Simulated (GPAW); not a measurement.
## How the form of the self-energy moves the gap of CaF2 (Fluorite)

How much does the gap of CaF2 (Fluorite) depend on the approximation to the self-energy?

Method: LDA and many-body steps on it, plane waves, in GPAW 26.7.0.

### 1. Starting point

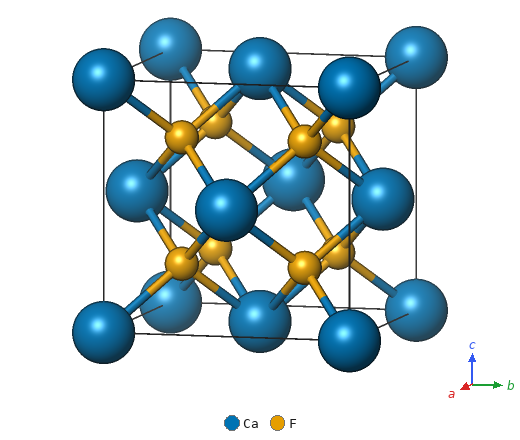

The starting structure, seen slightly off an axis (calcium blue, fluorine orange). This picture shows the conventional cell, with its axes. Some periodic images of atoms are drawn too.

Coordinates:

```cif
data_structure
_symmetry_space_group_name_H-M 'P 1'
_symmetry_Int_Tables_number 1
_cell_length_a 3.8622
_cell_length_b 3.8622
_cell_length_c 3.8622
_cell_angle_alpha 60.000
_cell_angle_beta 60.000
_cell_angle_gamma 60.000
_cell_volume 40.74
loop_
_atom_site_label
_atom_site_type_symbol
_atom_site_fract_x
_atom_site_fract_y
_atom_site_fract_z
_atom_site_occupancy
Ca1 Ca 0.00000 0.00000 0.00000 1
F2 F 0.25000 0.25000 0.25000 1
F3 F 0.75000 0.75000 0.75000 1
```

The cell and positions come from the Crystallography Open Database and are kept as given unless a step says otherwise.

### 2. Empty states on the mesh, 6×6×6 mesh, 224 bands

This step: GPAW 26.7.0; DFT, LDA, plane waves, PAW.

The sums over transitions need many empty states on a uniform mesh; this step solves for them.

run.py reads:

```python
import json
import numpy as np
from gpaw.mpi import world
from gpaw import GPAW

calc = GPAW('gs.gpw').fixed_density(kpts={'size': (6, 6, 6), 'gamma': True},
    parallel={'domain': 1, 'band': 1},
    txt='nscf.txt')
calc.diagonalize_full_hamiltonian(nbands=224)
calc.write('full.gpw', mode='all')
res = {}
kpts = calc.get_ibz_k_points()
res['kpts'] = kpts
res['eigenvalues'] = [calc.get_eigenvalues(kpt=k) for k in range(len(kpts))]
res['n_electrons'] = calc.get_number_of_electrons()

if world.rank == 0:
    with open('result.json', 'w') as f:
        json.dump(res, f, default=lambda x: x.tolist())
```

Launch:

```console
mpirun -n 8 gpaw python run.py
```

Numbers of over 12 decimals in the logs are rounded to 6 here.

Output:

```text
Diagonalizing LCAO Hamiltonian
Converting LCAO to pw mode
convergence criteria:
- Maximum integral of absolute [eigenst]ate change: 4e-08 eV^2 / valence electron
maximum number of iterations: 100

SCF iterations
|iter     |     time |      energy | eigst |  dens |
|iter:   1|  |             | +2.11 |       |
|iter:   2|  |             | +0.91 |       |
|iter:   3|  |             | +0.18 |       |
[...]
|iter:   7|  |             | -5.18 |       |
|iter:   8|  |             | -6.34 |       |
|iter:   9|  |             | -7.53c|       |
SCF steps: 9
  __  _  _
 | _ |_)|_||  |
 |__||  | ||/\| - 26.7.0

Input parameters:
  mode=PW(ecut=600.0),
  convergence={'density': 1e-06, 'bands': -3},
  gpts=array([24, 24, 24]),
  kpts=MonkhorstPack(size=(6, 6, 6), gamma=True),
  maxiter=100,
  nbands=19,
  occupations=Occupations(name='fermi-dirac', width=0.001, fixmagmom=False),
  parallel={'domain': 1, 'band': 1},
  xc=XC(name='LDA')
Matrix size: 1371x1371
# Writing to full.gpw (mode='all')
  [... matrices ...]

timing:  # [seconds]
  Total: 8.874  # ━━━━━━━━━━━━━━━━━━━━━━━━━━━━━━━━━━━━━━━━━━━━━━━━━━━━━━━━━━━
```

The job ended after 22 s (8 MPI ranks of AMD EPYC 7R43, shared host; peak memory 2.4 GiB).

This step gave:

```yaml
gap: 6.897 eV
k_of_the_valence_top: 0.5, 0.5, 0
k_of_the_conduction_bottom: 0, 0, 0
least_direct_gap: 7.159 eV
k_points_computed: 16
lowest_point_of_the_top_converged_band_above_the_valence_top: 166.8055 eV
```

On this mesh the gap is 6.897 eV.

### 3. G0W0, Godby-Needs plasmon pole

Now the one-shot GW correction: screening in the RPA, then the self-energy of the levels asked for.

This step: G0W0 with a vertex from the rALDA kernel on LDA, plane waves, PAW.

run.py reads:

```python
import json
import numpy as np
from gpaw.mpi import world
from gpaw.response.g0w0 import G0W0

gw = G0W0('full.gpw',
    filename='gw',
    kpts=[0, 12],
    bands=(10, 14),
    ecut=175,
    nbands=214,
    integrate_gamma='WS',
    ppa=True,
    xc='rALDA',
    fxc_mode=None,
    fxc_modes=['GWP', 'GWS', 'GWG'],
    do_GW_too=True)
gw.calculate()
res = {mode: {k: v for k, v in r.items() if k != 'sigma_eskwn'}
       for mode, r in gw.all_results.items()}

if world.rank == 0:
    with open('result.json', 'w') as f:
        json.dump(res, f, default=lambda x: x.tolist())
```

Launch:

```console
mpirun -n 8 gpaw python run.py
```

Output:

```text
Using integrator: PointIntegrator
FrequencyGridDescriptor(from 0.000+0.000j to 0.000+27.211j eV, 2 points)
Nonperiodic BCs:  [False False False]
Using integrator: PointIntegrator
FrequencyGridDescriptor(from 0.000+0.000j to 0.000+27.211j eV, 2 points)
Nonperiodic BCs:  [False False False]
  ___  _ _ _
 |   || | | |
 | | || | | |
 |__ ||_____|
 |___|

BZ k-points: Symmetries present (total): 48

  [... matrices ...]
216 k-points: 6 x 6 x 6 Monkhorst-Pack grid + [1/12,1/12,1/12]
16 k-points in the irreducible part of the Brillouin zone
       k-points in crystal coordinates                weights
   0:     0.00000000    0.00000000    0.00000000          1/216
   1:     0.16666667    0.16666667    0.00000000          6/216
   2:     0.16666667    0.16666667    0.16666667          8/216
   3:     0.33333333    0.16666667    0.16666667         12/216
   4:     0.33333333    0.33333333   -0.33333333         12/216
   5:     0.33333333    0.33333333    0.00000000          6/216
   6:     0.33333333    0.33333333    0.16666667         24/216
   7:     0.33333333    0.33333333    0.33333333          8/216
   8:     0.50000000    0.33333333   -0.33333333         24/216
   9:     0.50000000    0.33333333   -0.16666667         12/216
          ...
  15:     0.50000000    0.50000000    0.50000000          4/216

Distributing spins, k-points and bands (1 x 2 x 4) over 8 processes
Number of blocks: 1

Quasi particle states:
k-points (IBZ indices): [0, 12]
Band range: (10, 14)
  [... matrices ...]
Computational parameters:
Plane wave cut-off: 175 eV
Number of bands: 214
Coulomb cutoff: None
Broadening: 0.1 eV

fxc modes: GW, GWG, GWP, GWS
Kernel: rALDA
Using Godby-Needs plasmon-pole approximation:
  Fitting energy: i*E0, E0 = 1.000 Hartree
Summing all q:

Calculating screened Coulomb potential
No Coulomb truncation
FrequencyGridDescriptor(from 0.000+0.000j to 0.000+27.211j eV, 2 points)
Removing empty qpoint cache files...

Calculating chi0 body with:
    Ground state adapter containing:
    Number of spins: 1
    Number of kpoints: 216
    Number of irreducible kpoints: 16
    Number of completely occupied states: 12
    Number of partially occupied states: 12
    Occupied states memory: 2.53125 M / cpu

    Linear response parametrization:
    q_c: [1.3877787807814457e-17, 1.3877787807814457e-17, 1.3877787807814457e-17]
    Number of frequency points: 2
    Planewave cutoff: 175.0
    Number of bands: 214
    Number of planewaves: 181
    Broadening (eta): 1e-06
    comm.size: 8
    kncomm.size: 8
    blockcomm.size: 1

    Memory estimate of potentially large arrays:
        chi0_wGG: 0.999786 M / cpu
Integrating chi0 body.

Symmetries of q_c:
    Direct symmetries (Uq -> q): 48
    Indirect symmetries (TUq -> q): 0
In total 48 allowed symmetries.

  [... matrices ...]
16 groups of equivalent kpoints. 92.592593% reduction.

Integral kind: response function
Integrating chi0 head and wings.

Symmetries of q_c:
    Direct symmetries (Uq -> q): 48
    Indirect symmetries (TUq -> q): 0
In total 48 allowed symmetries.

  [... matrices ...]
16 groups of equivalent kpoints. 92.592593% reduction.

Integral kind: response function wings
Calculating rALDA kernel at 175.0 eV cutoff
q point 0 complete
q point 1 complete
q point 2 complete
q point 3 complete
q point 4 complete
q point 5 complete
q point 6 complete
q point 7 complete
q point 8 complete
q point 9 complete
q point 10 complete
[... the further q-points ...]

Results:
f:      Occupation numbers
eps:     KS-eigenvalues [eV]
vxc:     KS vxc [eV]
exx:     Exact exchange [eV]
sigma:   Self-energies [eV]
dsigma:  Self-energy derivatives
Z:       Renormalization factors
qp:      QP-energies [eV]

k-point 0 (0): (0.000, 0.000, 0.000)                GWP
band       f     eps     vxc     exx   sigma  dsigma       Z      qp
                                                                  GWP
  10   1.000   0.282 -24.016 -31.394   5.190  -0.262   0.793  -1.452
  11   1.000   0.282 -24.016 -31.394   5.190  -0.262   0.793  -1.452
  12   0.000   7.441 -11.065  -6.091  -3.344  -0.137   0.880   8.875
  13   0.000   9.557 -16.195  -7.989  -4.174  -0.158   0.864  13.040
                                                                  GWS
  10   1.000   0.282 -24.016 -31.394   4.951  -0.229   0.813  -1.691
  11   1.000   0.282 -24.016 -31.394   4.951  -0.229   0.813  -1.691
[...]
GWG
[...]
GW
[...]
k-point 1 (12): (0.500, 0.500, 0.000)                GWP
band       f     eps     vxc     exx   sigma  dsigma       Z      qp
                                                                  GWP
[...]
GWS
[...]
GWG
[...]
GW
[...]
11   1.000   0.544 -24.455 -31.831   4.984  -0.246   0.802  -1.375
  12   0.000   8.420 -14.596  -8.038  -3.351  -0.148   0.871  11.213
  13   0.000   9.936 -17.548  -9.373  -3.965  -0.152   0.868  13.590
```

Wall time 17 min (8 MPI ranks); peak memory 7.4 GiB.

This step gave:

- gap with the vertex in the polarisability: 10.01 eV
- gap with the vertex in the self-energy: 10.90 eV
- gap with the vertex in both: 10.57 eV
- G0W0 gap on the points computed: 10.38 eV
- least direct G0W0 gap on the computed points: 10.69 eV
- Z at the valence top: 0.8025
- Z at the conduction bottom: 0.8864
- starting gap on the mesh: 6.897 eV
- k of the valence top: 0.5, 0.5, 0
- k of the conduction bottom: 0, 0, 0

The gap on the mesh goes from 6.90 eV to 10.38 eV, a correction of +3.48 eV.

### 4. G0W0 with rALDA vertex

run.py: that of step 3 with these lines changed.

```diff
@@ -9,4 +9,4 @@
     bands=(10, 14),
-    ecut=175,
-    nbands=214,
+    ecut=105,
+    nbands=99,
     integrate_gamma='WS',
@@ -14,5 +14,3 @@
     xc='rALDA',
-    fxc_mode=None,
-    fxc_modes=['GWP', 'GWS', 'GWG'],
-    do_GW_too=True)
+    fxc_mode='GWG')
 gw.calculate()
```

Launch:

```console
mpirun -n 8 gpaw python run.py
```

Output:

```text
Using integrator: PointIntegrator
FrequencyGridDescriptor(from 0.000+0.000j to 0.000+27.211j eV, 2 points)
Nonperiodic BCs:  [False False False]
Using integrator: PointIntegrator
FrequencyGridDescriptor(from 0.000+0.000j to 0.000+27.211j eV, 2 points)
Nonperiodic BCs:  [False False False]
  ___  _ _ _
 |   || | | |
 | | || | | |
 |__ ||_____|
 |___|

BZ k-points: Symmetries present (total): 48

  [... matrices ...]
216 k-points: 6 x 6 x 6 Monkhorst-Pack grid + [1/12,1/12,1/12]
16 k-points in the irreducible part of the Brillouin zone
       k-points in crystal coordinates                weights
   0:     0.00000000    0.00000000    0.00000000          1/216
   1:     0.16666667    0.16666667    0.00000000          6/216
   2:     0.16666667    0.16666667    0.16666667          8/216
[...]
9:     0.50000000    0.33333333   -0.16666667         12/216
          ...
  15:     0.50000000    0.50000000    0.50000000          4/216

Distributing spins, k-points and bands (1 x 2 x 4) over 8 processes
Number of blocks: 1

Quasi particle states:
k-points (IBZ indices): [0, 12]
Band range: (10, 14)
  [... matrices ...]
Computational parameters:
Plane wave cut-off: 105 eV
Number of bands: 99
Coulomb cutoff: None
Broadening: 0.1 eV

fxc modes: GWG
Kernel: rALDA
Using Godby-Needs plasmon-pole approximation:
  Fitting energy: i*E0, E0 = 1.000 Hartree
Summing all q:

Calculating screened Coulomb potential
No Coulomb truncation
FrequencyGridDescriptor(from 0.000+0.000j to 0.000+27.211j eV, 2 points)
Removing empty qpoint cache files...

Calculating chi0 body with:
    Ground state adapter containing:
    Number of spins: 1
    Number of kpoints: 216
    Number of irreducible kpoints: 16
    Number of completely occupied states: 12
[...]
Linear response parametrization:
    q_c: [1.3877787807814457e-17, 1.3877787807814457e-17, 1.3877787807814457e-17]
    Number of frequency points: 2
    Planewave cutoff: 105.0
    Number of bands: 99
    Number of planewaves: 113
    Broadening (eta): 1e-06
    comm.size: 8
    kncomm.size: 8
    blockcomm.size: 1

    Memory estimate of potentially large arrays:
        chi0_wGG: 0.389679 M / cpu
Integrating chi0 body.

Symmetries of q_c:
    Direct symmetries (Uq -> q): 48
    Indirect symmetries (TUq -> q): 0
In total 48 allowed symmetries.

  [... matrices ...]
16 groups of equivalent kpoints. 92.592593% reduction.

Integral kind: response function
Integrating chi0 head and wings.

Symmetries of q_c:
    Direct symmetries (Uq -> q): 48
    Indirect symmetries (TUq -> q): 0
In total 48 allowed symmetries.

  [... matrices ...]
16 groups of equivalent kpoints. 92.592593% reduction.

Integral kind: response function wings
Calculating rALDA kernel at 105.0 eV cutoff
q point 0 complete
q point 1 complete
q point 2 complete
[...]
q point 10 complete
q point 11 complete
[... the further q-points ...]

Results:
f:      Occupation numbers
eps:     KS-eigenvalues [eV]
vxc:     KS vxc [eV]
exx:     Exact exchange [eV]
sigma:   Self-energies [eV]
dsigma:  Self-energy derivatives
Z:       Renormalization factors
qp:      QP-energies [eV]

k-point 0 (0): (0.000, 0.000, 0.000)                GWG
band       f     eps     vxc     exx   sigma  dsigma       Z      qp
                                                                  GWG
  10   1.000   0.282 -24.016 -31.394   5.320  -0.237   0.809  -1.381
  11   1.000   0.282 -24.016 -31.394   5.320  -0.237   0.809  -1.381
  12   0.000   7.441 -11.065  -6.091  -2.794  -0.113   0.898   9.399
[...]
k-point 1 (12): (0.500, 0.500, 0.000)                GWG
band       f     eps     vxc     exx   sigma  dsigma       Z      qp
                                                                  GWG
[...]
12   0.000   8.420 -14.596  -8.038  -2.947  -0.137   0.880  11.596
  13   0.000   9.936 -17.548  -9.373  -3.648  -0.145   0.873  13.890
```

Run time: 3.9 min. Hardware: 8 MPI ranks; peak memory 4.7 GiB.

This step gave:

* quasiparticle gap on the points computed: 10.48 eV
* least direct quasiparticle gap on the computed points: 10.78 eV
* Z at the valence top: 0.8078
* Z at the conduction bottom: 0.8983
* starting gap on the mesh: 6.897 eV
* k of the valence top: 0.5, 0.5, 0
* k of the conduction bottom: 0, 0, 0

Against G0W0 in GPAW (6×6×6 mesh, 214 bands, screening to 175 eV, Godby-Needs plasmon pole), the gap moves by +0.097 eV.

### 5. Side by side

Times are wall times on 8 MPI ranks of AMD EPYC 7R43, shared host, good to a factor of about two.

```
                           run   mesh  bands  screening cutoff (eV)  DFT gap (eV)  gap on the mesh (eV)  direct (eV)     time
G0W0, Godby-Needs plasmon pole  6×6×6    214                    175         6.897                10.381       10.690   17 min
        G0W0 with rALDA vertex  6×6×6     99                    105         6.897                10.478       10.781  3.9 min
```

### 6. Outcome

* G0W0, Godby-Needs plasmon pole: 10.381 eV
* G0W0 with rALDA vertex: 10.478 eV
* known limits: not at the basis limit

G0W0 with rALDA vertex: +0.097 eV against G0W0, Godby-Needs plasmon pole, at other bands or cutoff, so not like for like. With the rALDA kernel as a vertex the gap is 10.01 eV (in the polarisability), 10.90 eV (in the self-energy) and 10.57 eV (in both), against 10.38 eV without. Bands and cutoff are finite, so the gap is not at the basis limit. The miss can reach some tenths of an eV and take either sign; the mesh is an error of its own. These stock PAW sets were not made for GW. In the G0W0 runs levels were corrected at 2 k points alone, so a gap called «on the mesh» is the least over those, and an edge elsewhere would be missed.

[Paths, hosts, dates, memory and timing lines, banners, echoed tables and standing remarks are left out of the program output.]

[Logs are printed without paths, hosts, clocks, repeated set-up lines and the standing remarks that a program may print on its own settings, such as how far it seeks lower states.]

[Runs of the session that timed out or met a known fault of the program may be left out.]

[Hosts, paths, dates, database ids (printed as entryN), source tags and the programs' standing remarks are cut or masked in the printed files.]
